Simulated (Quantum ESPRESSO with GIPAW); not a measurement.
# SeO₂: what parts the ⁷⁷Se shieldings of Se(1) and Se(2)

SeO₂ in the orthorhombic space group Pmc2₁. The magnetic shielding tensors come from a GIPAW calculation (PBEsol, Quantum ESPRESSO), after the atoms had been relaxed in the given cell. The method adds up four parts: the currents of the core electrons, of the valence electrons as smooth waves, and two corrections for what these waves miss close to the nucleus, one diamagnetic and one paramagnetic.

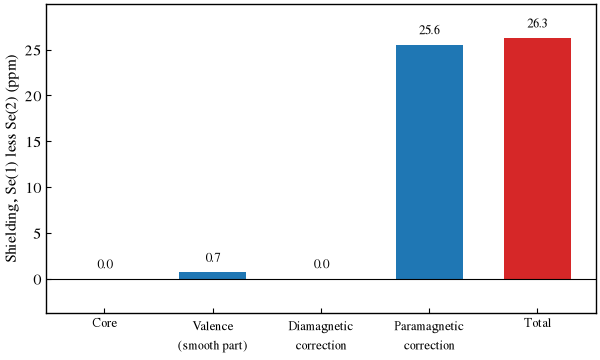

```
 site                 neighbours    core  valence  diamagnetic corr. paramagnetic corr. shielding (ppm)
Se(2)  three O at 1.65 to 1.82 Å  2629.7     13.0              318.1             −2780.6            180.2
Se(1)  three O at 1.66 to 1.81 Å  2629.7     13.7              318.1             −2755.1            206.4
```

Se(1) is shielded by 26.3 ppm more than Se(2). Most of this, 25.6 ppm, comes from the paramagnetic correction. The core, though it shields strongly, is taken from the free atom and drops out of the difference. Paramagnetic currents need empty states that the field can mix in, so they answer to bonding far more than diamagnetic ones do.

Measured cost of this study's runs, whether or not they are used above (PBEsol, SeO2, 12 atoms, k-mesh 4×4×3, cutoff 65 Ry), all on 4 MPI ranks of Arm Neoverse V2, shared host:

| program | run | wall time |
| --- | --- | --- |
| Quantum ESPRESSO's pw.x | SCF | 83 s |
| Quantum ESPRESSO's gipaw.x | NMR shieldings | 21 min |

Each time is that of one step. Some steps read the files of earlier runs, which need not all be listed here.

[This study's Quantum ESPRESSO runs used a patched development version (8.0dev).]
